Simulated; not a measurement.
**La: 7 runs along one coordinate**

System: La (P6₃/mmc, 2 atoms in the cell).
Method: Kohn-Sham DFT of a periodic cell, PBE, all-electron LAPW, scalar-relativistic, no spin polarisation.

The 7 runs differ only in the geometry, by an even scaling of the cell at fixed fractional positions. The structure derives from an entry of the Crystallography Open Database.

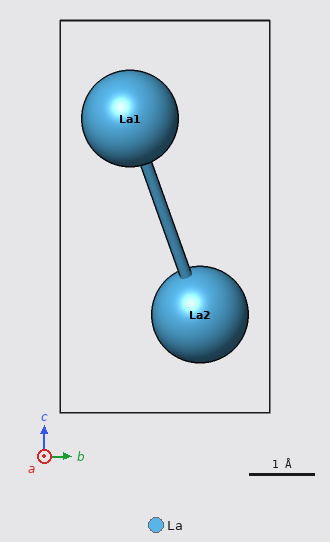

Figure 1. The structure of run 4 (ball-and-stick view of the cell of the calculation, along the a axis; atoms are numbered from 1 in the order of the input).

### Input of run 4
```yaml
crystal:
  lattice:
    - [3.75, 0.0, 0.0]
    - [-1.875, 3.2475952642, 0.0]
    - [0.0, 0.0, 6.07]
  atoms:
    - { symbol: La, position: [0.6666666667, 0.3333333333, 0.75] }
    - { symbol: La, position: [0.3333333333, 0.6666666667, 0.25] }
kpoints:
  mp_grid: { grid: [8, 8, 5] }
scf:
  occupations: { method: fermi_dirac, width: 0.05 }
hamiltonian:
  xc: pbe
  pseudopotentials: { kind: all_electron, lapw: { basis_error: 0.0005 } }
output:
  forces: true
  stress: true
  eigenvalues: true
```

Command:
```bash
dft run input.yaml --threads 2 --pin off --max-ram 6144MiB --backend cpu --events-out ev --progress --plain --runs-dir out
```

Lattice vectors (Å) and fractional positions of run 4:
```
   3.750000    0.000000    0.000000
  -1.875000    3.247595    0.000000
   0.000000    0.000000    6.070000
La  0.666667  0.333333  0.750000
La  0.333333  0.666667  0.250000
```

Run 6 differs from it as follows:
```diff
-    - [3.75, 0.0, 0.0]
-    - [-1.875, 3.2475952642, 0.0]
-    - [0.0, 0.0, 6.07]
+    - [3.7993477643, 0.0, 0.0]
+    - [-1.8996738822, 3.2903316817, 0.0]
+    - [0.0, 0.0, 6.1498775812]
```

### Results, with one run withheld

| run | volume per atom (Å³) | free energy per atom, from the lowest run given (meV) | pressure (GPa) |
| --- | --- | --- | --- |
| 1 | 34.744 | 23.43 | 2.41 |
| 2 | 35.483 | 13.65 | 1.83 |
| 3 | 36.222 | 6.54 | 1.26 |
| 4 | 36.962 | 2.02 | 0.70 |
| 5 | 37.701 | 0.00 | 0.17 |
| 6 | 38.440 | ? | ? |
| 7 | 39.179 | 2.97 | −0.80 |

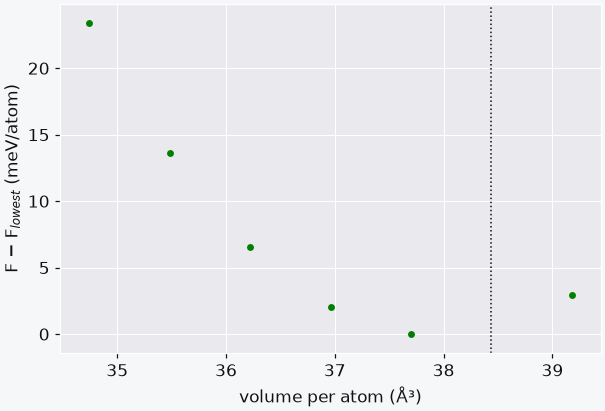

Figure 2. Free energy per atom of the runs given; the dotted line marks run 6.

What should run 6 give?

A cubic polynomial in V^(−2/3) (the Birch–Murnaghan form), fitted to the 6 runs given, misses them by under 0.01 meV per atom. With x = V^(−2/3) − 0.09060 Å⁻², it reads F = 3.5052 + 3485.7 x + 8.041e+05 x² − 1.335e+07 x³ (meV per atom). At run 6 it gives 0.35 meV per atom, and the run itself gives 0.36. The slope of the fit gives a pressure −dF/dV of −0.33 GPa there, and the run prints −0.33 GPa. The fit has its minimum at 37.958 Å³ per atom, where V d²F/dV² gives 26.1 GPa. Cell shape and fractional positions are held, so this is the stiffness under even scaling; the relaxed bulk modulus wasn't computed.

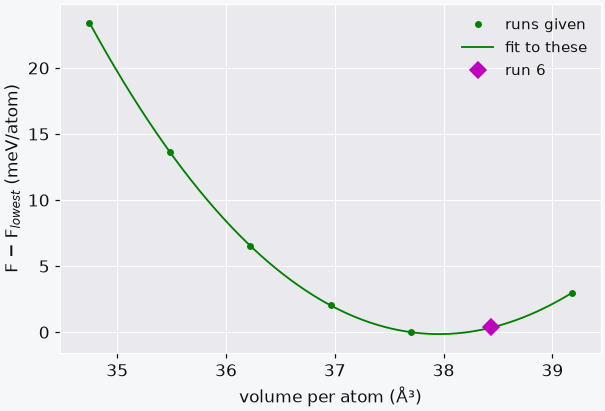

Figure 3. The fit and the withheld run.

### Output, shortened to warnings, some set-up lines, iterations and results (run 6)
```
Basis set: ecut = 127.02762662073569 eV, 251 PW (Γ), exchange–correlation at level 2
Symmetry: 24 space group operations
k-points: 30 of 320
Initial density: superposition of atomic densities (chi_scale 0.1, normalization cell)
[...]
SCF iter   1: F=—  HF=-462216.355597 eV  |F-HF|=—  |Δ(HF+E_count)|=         —  Δρ=4.42e-3  dr2=2.06e-2  ethr=3.84e-5  ⟨swp⟩=8.2  Hψ=6940  notcnv=0
SCF iter   2: F=—  HF=-462216.352901 eV  |F-HF|=—  |Δ(HF+E_count)|=   2.70e-3  Δρ=3.10e-3  dr2=1.06e-2  ethr=3.81e-5  ⟨swp⟩=2.6  Hψ=3373  notcnv=0
SCF iter   3: F=—  HF=-462216.354435 eV  |F-HF|=—  |Δ(HF+E_count)|=   1.53e-3  Δρ=1.51e-3  dr2=2.64e-3  ethr=1.96e-5  ⟨swp⟩=2.0  Hψ=3236  notcnv=0  defer=1
SCF iter   4: F=—  HF=-462216.354427 eV  |F-HF|=—  |Δ(HF+E_count)|=   7.88e-6  Δρ=5.24e-4  dr2=3.60e-4  ethr=4.90e-6  ⟨swp⟩=2.6  Hψ=3268  notcnv=0
SCF iter   5: F=—  HF=-462216.354438 eV  |F-HF|=—  |Δ(HF+E_count)|=   1.11e-5  Δρ=1.47e-4  dr2=2.80e-5  ethr=5.17e-8  ⟨swp⟩=2.0  Hψ=5275  notcnv=0
SCF iter   6: F=—  HF=-462216.354442 eV  |F-HF|=—  |Δ(HF+E_count)|=   4.15e-6  Δρ=6.62e-5  dr2=5.59e-6  ethr=5.17e-8  ⟨swp⟩=2.0  Hψ=3227  notcnv=0
SCF iter   7: F=—  HF=-462216.354443 eV  |F-HF|=—  |Δ(HF+E_count)|=   5.76e-7  Δρ=1.43e-5  dr2=3.08e-7  ethr=1.03e-8  ⟨swp⟩=2.0  Hψ=3227  notcnv=0
SCF iter   8: F=-462216.354443 eV  HF=-462216.354443 eV  |F-HF|=5.36e-9  |Δ(HF+E_count)|=   8.61e-9  Δρ=5.42e-6  dr2=3.08e-8  ethr=5.71e-10  ⟨swp⟩=2.0  Hψ=3227  notcnv=0
SCF 1 converged in 8 iterations: F = -462216.354443 eV  dr2 = 3.08e-8
the search or the solves at the SCF's close seem to have found levels that the self-consistency loop had missed (the run counts 4). By its estimate they hold under 1e-12 electrons; where the run keeps them, the occupations were computed again with them
SCF converged after 8 iterations
Free energy (F): -462216.354443 eV
Harris-Foulkes:  -462216.354443 eV  (|F-HF|=5.36e-9)
Internal energy: -462216.317630 eV  (E = F + TS)
E sigma→0 (E₀):  -462216.336036 eV
Entropy (-TS):   -0.036813 eV (-18.406 meV/atom)
Fermi energy:    13.498606 eV
--- Per-component energies (eV) ---
  E_band       = -3869.572397
  E_kinetic    = 493656.257639
  E_xc         = -11099.881102
  E_electrostatic = -944772.694167  (all electrons and nuclei)
  E_smearing   = -0.036813  (= −TS)
  E_closure    = 0.000000  (closes the sum)
  E_atoms      = -462206.712841  (free atoms, spherical and without spin; not in F)
  Σ components = -462216.354443   (vs F -462216.354443, Δ=0.00e0)
  Basis errors (estimates in eV, not in F): energy 8.6e-5 per atom: plane waves 6.8e-5 (3.4e-5 summed), levels above the bands 2.3e-16, relativity 5.8e-9, radial functions 1.8e-5, core shells 8.2e-8; eigenvalues (radial functions only) 4.3e-7; not estimated: angular momenta, meshes, grids; target …
--- Forces (eV/Å), atoms counted from 1 ---
  atom   1  La     0.00000000     0.00000000     0.00000000
  atom   2  La    -0.00000000    -0.00000000     0.00000000
  max |Σ_I F_I| component: 0.00e0 eV/Å
--- Stress (GPa, compression-positive) ---
       -0.184450      -0.000000       0.000000
       -0.000000      -0.184450      -0.000000
        0.000000      -0.000000      -0.611350
  P = ⅓ Tr σ = -0.3267 GPa (-3.267 kbar)
```

Run times: 7 timed runs behind this (PBE single point; inputs of 2 atoms) took 11 to 13 s of wall time each (median 12 s), on 2 threads of Intel Xeon at 2.5 GHz (Skylake/Cascade Lake). The hosts were shared with other jobs. The program was a development build.
